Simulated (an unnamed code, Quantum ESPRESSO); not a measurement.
# LiCl (P6_3mc): zone-centre phonons, part 3 of 3

Which modes does LiCl (P6_3mc) have at the zone centre?

Quantum ESPRESSO 7.5; DFT LDA, scalar-relativistic, plane waves, GBRV ultrasoft pseudopotentials.

So far. Step 5 (Zone-centre response): The acoustic modes at Γ come out as far as 14.1 cm⁻¹ from zero, where they should vanish, a sizeable error of basis and grid; the Born charges miss their sum rule by 0.015 e, which is good. Step 6 (Modes with the sum rule): The rule also moves an optical mode by 1.4 cm⁻¹. The relaxed cell has a = 3.800, c = 6.037 Å (conventional setting).

## 8. Sum rules set otherwise: a sum rule for molecules or wires on a crystal

This rule also removes rotations, which suits wires and not a crystal; it is tried to see the harm.

dynmat.in

```
&INPUT
  fildyn = 'g.dyn'
  asr    = 'one-dim'
  lperm  = .true.
/
```

Started as:

```console
dynmat.x -in dynmat.in > dynmat.out
```

Log:

```text
[banner, memory and clock lines left out]
Program DYNMAT v.7.5

     Reading Dynamical Matrix from file g.dyn
     ...Force constants read
     ...epsilon and Z* read
asr rotation axis in 1D system=    3
     Acoustic Sum Rule: || Z*(ASR) - Z*(orig)|| =    1.262699E-02
     Acoustic Sum Rule: ||dyn(ASR) - dyn(orig)||=    1.157007E-01
     A direction for q was not specified:TO-LO splitting will be absent

     Polarizability (A^3 units)
     multiply by 0.647178 for Clausius-Mossotti correction
         9.747449   -0.000000    0.000000
        -0.000000    9.747449    0.000000
         0.000000   -0.000000    9.984589

     IR activities are in (D/A)^2/amu units

# mode   [cm-1]    [THz]      IR
    1     -0.00   -0.0000    0.0000
    2      0.00    0.0000    0.0000
    3      0.00    0.0000    0.0000
    4      0.00    0.0000    0.0000
    5     68.85    2.0641    0.0000
    6     93.11    2.7915    0.0000
    7    191.04    5.7273    0.0000
    8    340.03   10.1937    8.0663
    9    359.72   10.7841    0.0000
   10    363.72   10.9040    7.7055
   11    363.72   10.9040    7.7055
   12    391.16   11.7266    0.0000

Electronic dielectric permittivity tensor (relative, adimensional)
         2.622353   -0.000000    0.000000
        -0.000000    2.622353    0.000000
         0.000000   -0.000000    2.661823

 ... with zone-center polar mode contributions
         4.267735   -0.000000   -0.000000
        -0.000000    4.267735   -0.000000
        -0.000000   -0.000000    4.632651

[end of the log left out, with the tail of the file of modes that dynmat.x writes under the same name]
```

The program raised no error, yet the settings are not those of a careful run.

The fault: a sum rule for molecules or wires on a crystal; 1 optical mode is projected out to zero frequency, as if it were a rotation.

For a crystal the rule has to be 'simple' or 'crystal'.

Zone-centre frequencies as printed; negative means imaginary. Modes:

```tsv
mode	frequency (cm⁻¹)
1	0
2	0
3	0
4	0
5	68.85
6	93.11
7	191
8	340
9	359.7
10	363.7
11	363.7
12	391.2
```

## 9. Modes along a direction of q (1 0 0)

A longitudinal polar mode sets up a macroscopic field that stiffens it; the term hangs on the direction from which q goes to zero.

dynmat.in

```
&INPUT
  fildyn = 'g.dyn'
  asr    = 'simple'
  q(1)   = 1.0
  q(2)   = 0.0
  q(3)   = 0.0
/
```

Started as:

```console
dynmat.x -in dynmat.in > dynmat.out
```

Log:

```text
[banner, memory and clock lines left out]
Program DYNMAT v.7.5

     Reading Dynamical Matrix from file g.dyn
     ...Force constants read
     ...epsilon and Z* read

     Polarizability (A^3 units)
     multiply by 0.647178 for Clausius-Mossotti correction
         9.747449   -0.000000    0.000000
        -0.000000    9.747449    0.000000
         0.000000   -0.000000    9.984589

     IR activities are in (D/A)^2/amu units

# mode   [cm-1]    [THz]      IR
    1     -0.00   -0.0000    0.0000
    2      0.00    0.0000    0.0000
    3      0.00    0.0000    0.0000
    4     70.20    2.1045    0.0000
    5     70.20    2.1045    0.0000
    6    191.21    5.7322    0.0000
    7    340.56   10.2096    8.0663
    8    360.88   10.8188    0.0000
    9    360.88   10.8188    0.0000
   10    364.21   10.9186    7.7055
   11    392.37   11.7630    0.0000
   12    464.38   13.9219    7.7055

[end of the log left out, with the tail of the file of modes that dynmat.x writes under the same name]
```

Numbers from this step:

| Item | Value |
| --- | --- |
| highest mode moved by the LO-TO term | 464.4 cm⁻¹ |

Zone-centre frequencies as printed; negative means imaginary. Modes:

```tsv
mode	frequency (cm⁻¹)
1	0
2	0
3	0
4	70.2
5	70.2
6	191.2
7	340.6
8	360.9
9	360.9
10	364.2
11	392.4
12	464.4
```

The field moves one mode, from 364 to 464 cm⁻¹; the others stay.

## 10. Modes along a direction of q (0 0 1)

dynmat.in

```
&INPUT
  fildyn = 'g.dyn'
  asr    = 'simple'
  q(1)   = 0.0
  q(2)   = 0.0
  q(3)   = 1.0
/
```

Started as:

```console
dynmat.x -in dynmat.in > dynmat.out
```

Log:

```text
[banner, memory and clock lines left out]
Program DYNMAT v.7.5

     Reading Dynamical Matrix from file g.dyn
     ...Force constants read
     ...epsilon and Z* read

     Polarizability (A^3 units)
     multiply by 0.647178 for Clausius-Mossotti correction
         9.747449   -0.000000    0.000000
        -0.000000    9.747449    0.000000
         0.000000   -0.000000    9.984589

     IR activities are in (D/A)^2/amu units

# mode   [cm-1]    [THz]      IR
    1     -0.00   -0.0000    0.0000
    2      0.00    0.0000    0.0000
    3      0.00    0.0000    0.0000
    4     70.20    2.1045    0.0000
    5     70.20    2.1045    0.0000
    6    191.21    5.7322    0.0000
    7    360.88   10.8188    0.0000
    8    360.88   10.8188    0.0000
    9    364.21   10.9186    7.7055
   10    364.21   10.9186    7.7055
   11    392.37   11.7630    0.0000
   12    448.98   13.4601    8.0663

[end of the log left out, with the tail of the file of modes that dynmat.x writes under the same name]
```

Numbers from this step:

```
highest mode moved by the LO-TO term : 449.0 cm⁻¹
```

Zone-centre frequencies as printed; negative means imaginary. Modes:

```tsv
mode	frequency (cm⁻¹)
1	0
2	0
3	0
4	70.2
5	70.2
6	191.2
7	360.9
8	360.9
9	364.2
10	364.2
11	392.4
12	449
```

The field moves one mode, from 341 to 449 cm⁻¹; the others stay.

## 11. The LO-TO splitting (1 1 1)

dynmat.in

```
&INPUT
  fildyn = 'g.dyn'
  asr    = 'simple'
  q(1)   = 1.0
  q(2)   = 1.0
  q(3)   = 1.0
/
```

Started as:

```console
dynmat.x -in dynmat.in > dynmat.out
```

Log:

```text
[banners, grids, parts of the stress and lines that vanish by symmetry left out]
[banner, memory and clock lines left out]
Program DYNMAT v.7.5

     Reading Dynamical Matrix from file g.dyn
     ...Force constants read
     ...epsilon and Z* read

     Polarizability (A^3 units)
     multiply by 0.647178 for Clausius-Mossotti correction
         9.747449   -0.000000    0.000000
        -0.000000    9.747449    0.000000
         0.000000   -0.000000    9.984589

     IR activities are in (D/A)^2/amu units

# mode   [cm-1]    [THz]      IR
    1     -0.00   -0.0000    0.0000
    2     -0.00   -0.0000    0.0000
[...]
11    392.37   11.7630    0.0000
   12    459.89   13.7871    7.8004

[end of the log left out, with the tail of the file of modes that dynmat.x writes under the same name]
```

Numbers from this step:

```
highest mode moved by the LO-TO term : 459.9 cm⁻¹
```

Zone-centre frequencies as printed; negative means imaginary. Modes:

```tsv
mode	frequency (cm⁻¹)
1	0
2	0
3	0
4	70.2
5	70.2
6	191.2
7	347.9
8	360.9
9	360.9
10	364.2
11	392.4
12	459.9
```

The field moves 2 modes; the highest of them now lies at 460 cm⁻¹, where the highest that moved away lay at 364.

## 12. Cross-check with the unnamed code

The same cell goes through another code, with its own cutoff. The potentials differ. Its k mesh is centred on Γ.

This step: DFT LDA, scalar-relativistic, plane waves, PseudoDojo norm-conserving pseudopotentials (unnamed code).

input.yaml

```yaml
crystal:
  lattice:
    - [3.8001865272, 0.0, 0.0]
    - [-1.9000932611, 3.2910580731, 0.0]
    - [0.0, 0.0, 6.036912682]
  atoms:
    - { symbol: Li, position: [0.6666666667, 0.3333333333, 0.8789825918] }
    - { symbol: Li, position: [0.3333333333, 0.6666666667, 0.3789825918] }
    - { symbol: Cl, position: [0.6666666667, 0.3333333333, 0.4960184082] }
    - { symbol: Cl, position: [0.3333333333, 0.6666666667, 0.9960184082] }
kpoints:
  mp_grid: { grid: [6, 6, 4] }
hamiltonian:
  xc: lda
  pseudopotentials: { kind: nc, accuracy: standard }
scf:
  occupations: { method: fixed }
output:
  eigenvalues: true
phonons:
  method: dfpt
  dielectric: true
  rigid_motions: translations
```

Started as:

```console
dft run input.yaml --threads 4 --pin off --max-ram 8192MiB --backend cpu --events-out ev --progress --plain --runs-dir out
```

Log:

```text
Engine: dft, aarch64-unknown-linux-gnu
Pseudopotentials: kind: nc
Pseudopotential: Li, nc, valence charge 3, recommended cutoff 1006.821291 eV (normal), Li.nc.paw (PseudoDojo's, or run here from an input of PseudoDojo's; its table is named by hamiltonian.pseudopotentials.accuracy)
Pseudopotential: Cl, nc, valence charge 7, recommended cutoff 761.918815 eV (normal), Cl.nc.paw (PseudoDojo's, or run here from an input of PseudoDojo's; its table is named by hamiltonian.pseudopotentials.accuracy)
Functional definition: SPW92
  exchange = slater_x
  correlation = pw_c
Crystal: 4 atoms, lattice volume = 75.501 Å³
Basis set: ecut = 1006.821291 eV, 5455 PW (Γ), exchange–correlation on 80×80×128 points (8 copies of the dense FFT grid, shifted against one another)
Bands: 14, of which v1, the nominal top of the filled ones, is band 10 counted from 1 (9 counted from 0)
Symmetry: 12 space group operations
k-points: 47 of 144 (irreducible under 2 space group operations, time reversal used)
Non-local potential: Li, projectors of the file, l = 0: 2, l = 1: 2
Non-local potential: Cl, projectors of the file, l = 0: 2, l = 1: 2, l = 2: 2
Initial density: superposition of atomic densities (chi_scale 0.1, normalization cell, long waves kept (reshape's long-wave potential 0.00 eV rms))
Initial wavefunctions: pseudopotential atomic-orbital guess
Functional: x = slater, c = lda
SCF iter   1: F=—  HF=-1287.639567 eV  |F-HF|=—  |Δ(HF+E_count)|=         —  Δρ=3.75e-2  dr2=7.72e-1  ethr=3.10e-3  ⟨swp⟩=5.1  Hψ=3578  notcnv=0  defer=2
preconditioner: auto → Resta (q_TF=auto, 2.186 Å⁻¹)  ε∞=2.9  [insulator: Δε(μ)=5.817 eV  Ē_g=12.540 eV  n_scr=22 (ndim 8)  ℏωp=17.1 eV  f_vac=0.000  ε∞_Penn≈2.9]
SCF iter   2: F=—  HF=-1287.339137 eV  |F-HF|=—  |Δ(HF+E_count)|=   3.00e-1  Δρ=1.84e-2  dr2=2.61e-1  ethr=3.10e-3  ⟨swp⟩=1.9  Hψ=1106  notcnv=0  defer=88
SCF iter   3: F=—  HF=-1287.209875 eV  |F-HF|=—  |Δ(HF+E_count)|=   1.29e-1  Δρ=3.38e-3  dr2=3.83e-3  ethr=1.30e-3  ⟨swp⟩=2.8  Hψ=1280  notcnv=0  defer=93
SCF iter   4: F=—  HF=-1287.210757 eV  |F-HF|=—  |Δ(HF+E_count)|=   8.82e-4  Δρ=3.87e-4  dr2=1.40e-4  ethr=1.92e-5  ⟨swp⟩=2.2  Hψ=763  notcnv=0  defer=93
SCF iter   5: F=—  HF=-1287.210807 eV  |F-HF|=—  |Δ(HF+E_count)|=   4.94e-5  Δρ=7.72e-5  dr2=3.73e-6  ethr=7.02e-7  ⟨swp⟩=2.4  Hψ=1049  notcnv=0  defer=93
SCF iter   6: F=—  HF=-1287.210813 eV  |F-HF|=—  |Δ(HF+E_count)|=   5.98e-6  Δρ=1.79e-5  dr2=2.72e-7  ethr=1.87e-8  ⟨swp⟩=2.0  Hψ=1007  notcnv=0  defer=93
SCF iter   7: F=—  HF=-1287.210866 eV  |F-HF|=—  |Δ(HF+E_count)|=   5.35e-5  Δρ=3.56e-6  dr2=8.23e-9  ethr=1.36e-9  ⟨swp⟩=2.4  Hψ=1030  notcnv=0  defer=55
SCF iter   8: F=—  HF=-1287.210866 eV  |F-HF|=—  |Δ(HF+E_count)|=   1.78e-9  Δρ=5.22e-7  dr2=2.18e-10  ethr=4.11e-11  ⟨swp⟩=2.4  Hψ=1014  notcnv=0  defer=55
SCF iter   9: F=-1287.210866 eV  HF=-1287.210866 eV  |F-HF|=0.00e0  |Δ(HF+E_count)|=  1.03e-10  Δρ=1.18e-7  dr2=5.64e-12  ethr=1.00e-12  ⟨swp⟩=10.7  Hψ=5415  notcnv=0
SCF 1 converged in 9 iterations: F = -1287.210866 eV  dr2 = 5.64e-12
DFPT response loops at Γ: preconditioner auto → none (the input reference at scf.mixing.eps_inf says where Resta's filter doesn't serve); β = 0.50; Broyden in place of MSR1
── the response to a field inside a basis, on 6×6×4 k-points: an SCF that follows is theirs, and a resumed run solves both again ──
Bands: 11, of which v1, the nominal top of the filled ones, is band 10 counted from 1 (9 counted from 0)
k-points: 24 of 144 (irreducible under 4 space group operations, time reversal used)
Initial density: handed on by an earlier stage of this run
Initial wavefunctions: pseudopotential atomic-orbital guess (no wavefunctions were taken with the density)
Eigensolver: Dense (24 Hₖ)
SCF iter   1: F=—  HF=-1287.208855 eV  |F-HF|=—  |Δ(HF+E_count)|=         —  Δρ=6.88e-5  dr2=3.04e-7  ethr=1.00e-1
preconditioner: auto → Resta (q_TF=auto, 2.186 Å⁻¹)  ε∞=3.3  [insulator: Δε(μ)=6.244 eV  Ē_g=11.266 eV  n_scr=22 (ndim 8)  ℏωp=17.1 eV  f_vac=0.025  ε∞_Penn≈3.3]
SCF iter   2: F=-1287.208856 eV  HF=-1287.208856 eV  |F-HF|=1.71e-7  |Δ(HF+E_count)|=   4.60e-7  Δρ=3.54e-5  dr2=8.43e-8  ethr=1.52e-9
SCF 1 converged in 2 iterations: F = -1287.208856 eV  dr2 = 8.43e-8
DFPT response loops at Γ: mixed as the last ones told, above
SCF converged after 9 iterations
Free energy (F): -1287.210866 eV
Harris-Foulkes:  -1287.210866 eV  (|F-HF|=0.00e0)
Internal energy: -1287.210866 eV  (E = F + TS)
E sigma→0 (E₀):  -1287.210866 eV
Fermi energy:    0.176072 eV
--- Per-component energies (eV) ---
  E_band       = -227.503514
  E_kinetic    = 585.254608
  E_local      = -860.622466  (includes V_loc(G=0)·N_el)
  E_nonlocal   = -121.170615
  E_hartree    = 250.013224
  E_xc         = -331.617421
  E_vxc        = -330.991486  (∫ρ·V_xc dr)
  E_ewald      = -809.068196
  E_smearing   = -0.000000  (= −TS)
  E_closure    = 0.000000  (closes the sum)
  Σ components = -1287.210866   (vs F -1287.210866, Δ=0.00e0)
--- Band table (eV; the first three rows and the last of 47) ---
  k-point 0: bands = [... 6 lower, -0.3543, 0.0540, 0.0540, 0.1761, 6.0326, 8.2560, 9.7810, 9.7810]
  k-point 1: bands = [... 6 lower, -0.2969, -0.2827, -0.0083, -0.0083, 6.4870, 8.0561, 9.7910, 9.7910]
  k-point 2: bands = [... 6 lower, -0.1550, -0.1550, -0.1550, -0.1550, 7.3943, 7.3943, 10.0117, 10.0117]
  k-point 46: bands = [... 6 lower, -1.2164, -0.8551, -0.6739, -0.3358, 7.6717, 8.2447, 9.3271, 10.0093]
--- Phonons (Γ-DFPT): 4 representative perturbations + reference, on 47 of 144 k-points (Σ response iterations 16) ---
  k mesh reduced under 2 symmetry operations, with k and −k counted as one. Each operation leaves every solved perturbation unchanged. A smaller set is not considered because the run solves the response to a homogeneous field
  ASR residual: 3.337e-5 → 0.000e0 eV/Å²; symmetrization residual: 7.423e-7 eV/Å²
  ASR residual per site (eV/Å²): 3.34e-5 3.34e-5 2.66e-5 2.66e-5
  Γ frequencies (cm⁻¹): 0.00 0.00 0.00 70.35 70.35 191.16 339.92 360.13 360.13 363.54 363.54 391.86
  ε∞ (high-frequency dielectric tensor):
        2.618595     0.000000     0.000000
        0.000000     2.618595    -0.000000
        0.000000    -0.000000     2.658778
  ε⁰ (static dielectric tensor: ions relaxed, cell fixed):
        4.272712     0.000000     0.000000
       -0.000000     4.272712    -0.000000
        0.000000    -0.000000     4.640012
  ε⁰ − ε∞ (ionic part):
        1.654117    -0.000000     0.000000
       -0.000000     1.654117    -0.000000
        0.000000    -0.000000     1.981234
  softest optical mode at Γ: 70.35 cm⁻¹; the repairs (sum rule, projections) moved no ω² at Γ by more than (1.29 cm⁻¹)²
  Born effective charges Z* (e; rows j = field, columns β = displacement):
    site 0:
         0.98660    0.00000    0.00000
         0.00000    0.98660   -0.00000
         0.00000   -0.00000    1.00959
    site 1:
         0.98660    0.00000    0.00000
         0.00000    0.98660   -0.00000
         0.00000   -0.00000    1.00959
    site 2:
        -0.98660   -0.00000   -0.00000
        -0.00000   -0.98660    0.00000
        -0.00000    0.00000   -1.00959
    site 3:
        -0.98660   -0.00000   -0.00000
        -0.00000   -0.98660    0.00000
        -0.00000   -0.00000   -1.00959
  Z* charge neutrality: 1.030e-3 e pre-enforcement
  solved inside a basis spanned on kpoints, on 6×6×4 k-points, its susceptibility summed on 10×10×6: ε∞ is read to err by 5.1e-3, Z* by 7.8e-3 e (field_mesh: kpoints solves on kpoints); Z* is corrected for what the basis lacks
  optical modes at Γ without the LO–TO term, one row a degenerate level:
      ω (cm⁻¹)  modes    IR ((D/Å)²/amu)
         70.35      2             0.0000
        191.16      1             0.0000
        339.92      1             8.1035
        360.13      2             0.0000
        363.54      2            15.4772
        391.86      1             0.0000
  optical modes at Γ + LO–TO along q̂ = [1.0000, 0.0000, 0.0000]:
      ω (cm⁻¹)  modes    IR ((D/Å)²/amu)
         70.35      2             0.0000
        191.16      1             0.0000
        339.92      1             8.1035
        360.13      2             0.0000
        363.54      1             7.7386
        391.86      1             0.0000
        464.37      1             7.7386
  optical modes at Γ + LO–TO along q̂ = [0.0000, 1.0000, 0.0000]:
      ω (cm⁻¹)  modes    IR ((D/Å)²/amu)
         70.35      2             0.0000
        191.16      1             0.0000
        339.92      1             8.1035
        360.13      2             0.0000
        363.54      1             7.7386
        391.86      1             0.0000
        464.37      1             7.7386
  optical modes at Γ + LO–TO along q̂ = [0.0000, 0.0000, 1.0000]:
      ω (cm⁻¹)  modes    IR ((D/Å)²/amu)
         70.35      2             0.0000
        191.16      1             0.0000
        360.13      2             0.0000
        363.54      2            15.4772
        391.86      1             0.0000
        449.04      1             8.1035
```

It took 33 s on 4 threads; peak memory 1.1 GiB.

Numbers from this step:

* gap on the k-mesh: 5.857 eV
* sum-rule residual before enforcement: 3.34e-5 eV/Å²
* miss of the charge sum rule: 0.001030 e
* estimated error of the dielectric tensor: 0.005093
* estimated error of the Born charges: 0.007772 e
* highest optical zone-centre mode (no LO-TO term): 391.9 cm⁻¹
* lowest optical zone-centre mode: 70.35 cm⁻¹
* mean high-frequency dielectric constant: 2.632
* largest Born charge in size (third of the trace): 0.9943 e
* mean static dielectric constant: 4.395
* highest mode moved by the LO-TO term: 464.4 cm⁻¹

Transverse modes. Infrared lines, with heights relative to the strongest:

```tsv
position (cm⁻¹)	label	IR intensity ((D/Å)²/amu), degenerate modes summed, relative
70	E2	0.0
191	B1	0.0
340	A1	52
360	E2	0.0
364	E1	100
392	B1	0.0
```

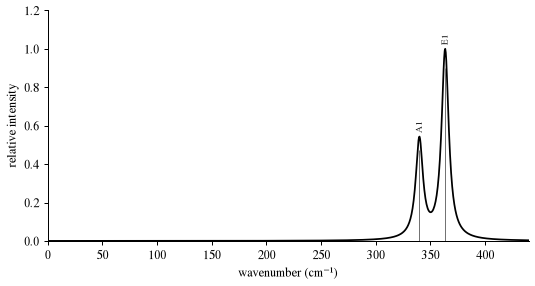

The infrared spectrum, broadened with Lorentzians of width 8 cm⁻¹; bars mark the lines.

## 13. The two compared: QE GBRV and the unnamed code, PseudoDojo

Worked out from the results:

```
root-mean-square difference : 0.55 cm⁻¹
largest difference          : 0.75 cm⁻¹
```

Frequencies side by side, by row:

```tsv
q (reciprocal lattice)	mode	QE GBRV (cm⁻¹)	unnamed code, PseudoDojo (cm⁻¹)
0 0 0	1	0	0
0 0 0	2	0	0
0 0 0	3	0	0
0 0 0	4	70.2	70.35
0 0 0	5	70.2	70.35
0 0 0	6	191.2	191.2
0 0 0	7	340.6	339.9
0 0 0	8	360.9	360.1
0 0 0	9	360.9	360.1
0 0 0	10	364.2	363.5
0 0 0	11	364.2	363.5
0 0 0	12	392.4	391.9
```

The two runs side by side. Further quantities:

```tsv
quantity	QE GBRV	unnamed code, PseudoDojo
mean ε∞	2.636	2.632
largest Born charge in size (e; the first before, the second after the charge sum rule)	0.996	0.994
```

At the zone centre the largest difference (acoustic modes at Γ apart) is 0.2 % of the highest mode.

## 14. What came out

| Property | Result |
| --- | --- |
| space group after relaxation | P6_3mc |
| volume per atom | 18.9 Å³ |
| gap on the k-mesh | 5.85 eV |
| highest optical zone-centre mode (no LO-TO term) | 392.4 cm⁻¹ |
| lowest optical zone-centre mode | 70.2 cm⁻¹ |
| highest mode moved by the LO-TO term | 464.4 cm⁻¹ |
| mean high-frequency dielectric constant | 2.64 |
| largest Born charge in size (third of the trace) | 0.996 e |
| mean static dielectric constant | 4.38 |
| imaginary optical modes at the zone centre (no q mesh in this session) | none |
| largest difference from the unnamed code, PseudoDojo | 0.75 cm⁻¹ |

In words: At the LDA level the optical modes of LiCl (P6_3mc) at the zone centre (no LO-TO term) run from 70 to 392 cm⁻¹. Along the directions run, the highest mode that the macroscopic field moves lies at 464 cm⁻¹. Lattice motion raises the mean dielectric constant from 2.636 to 4.384. The Born charge of Li is 0.9885 e against a formal charge of +1, close to the ionic value. Of the 9 optical modes, 4 are Raman active alone, 2 are silent and 3 are both infrared and Raman active. QE GBRV and the unnamed code, PseudoDojo agree to 0.75 cm⁻¹ (0.2 % of the highest mode compared) on all solved modes but the acoustic ones at Γ, without the LO-TO term. These are harmonic frequencies at zero temperature: anharmonic shifts and linewidths and thermal expansion are left out. The LDA runs differ in the fit of the correlation energy, Perdew-Zunger in some and Perdew-Wang in others. The structure comes from a database and need not be the phase that is stable at ambient conditions.

[Host names and launcher messages were left out of these logs when they were recorded.]

[Logs are printed without paths, hosts, clocks, repeated set-up lines and the standing remarks that a program may print on its own settings, such as how far it seeks lower states.]

[Hosts, paths, dates, database ids (printed as entryN), source tags and the programs' standing remarks are cut or masked in the printed files.]
